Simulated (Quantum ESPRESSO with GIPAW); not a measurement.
# ²⁹Si NMR spectrum of SiO₂, calculated

SiO₂, tetragonal, space group I4̄m2 (No. 119). GIPAW with PBEsol, as programmed for Quantum ESPRESSO, gave the shielding tensors, after the atoms had been relaxed in the given cell. The axis gives shifts against the most shielded site, Si(1), without a reference compound. The spectrum is drawn from the tensors for spinning at 12.5 kHz in 9.4 T, with lines 0.80 ppm wide; couplings between nuclei are left out.

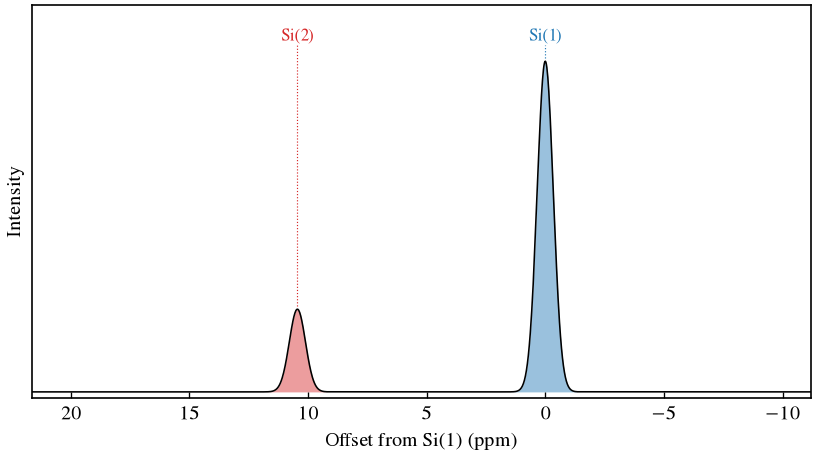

| site | neighbours | atoms in the computed cell | offset (ppm) |
| --- | --- | --- | --- |
| Si(2) | four O at 1.63 Å, all of them bridging | 1 | 10.4 |
| Si(1) | four O at 1.61 to 1.63 Å, all of them bridging | 4 | 0.0 |

Each line's area counts the atoms of its site, here 1 : 4 from left to right. The scale runs to the left, so the line farthest to the right belongs to the most shielded site, Si(1). This is not the usual form of SiO₂, which has the space group P3₁21.

Measured cost of this study's runs, whether or not they are used above (PBEsol, SiO2, 15 atoms, k-mesh 3×3×3, cutoff 55 Ry), all on 4 MPI ranks of Arm Neoverse V1, shared host:

| program | run | wall time |
| --- | --- | --- |
| Quantum ESPRESSO's pw.x | SCF | 3.8 min |
| Quantum ESPRESSO's gipaw.x | NMR shieldings | 16 min |

Each time is that of one step. Some steps read the files of earlier runs, which need not all be listed here.

[This study's Quantum ESPRESSO runs used a patched development version (8.0dev).]
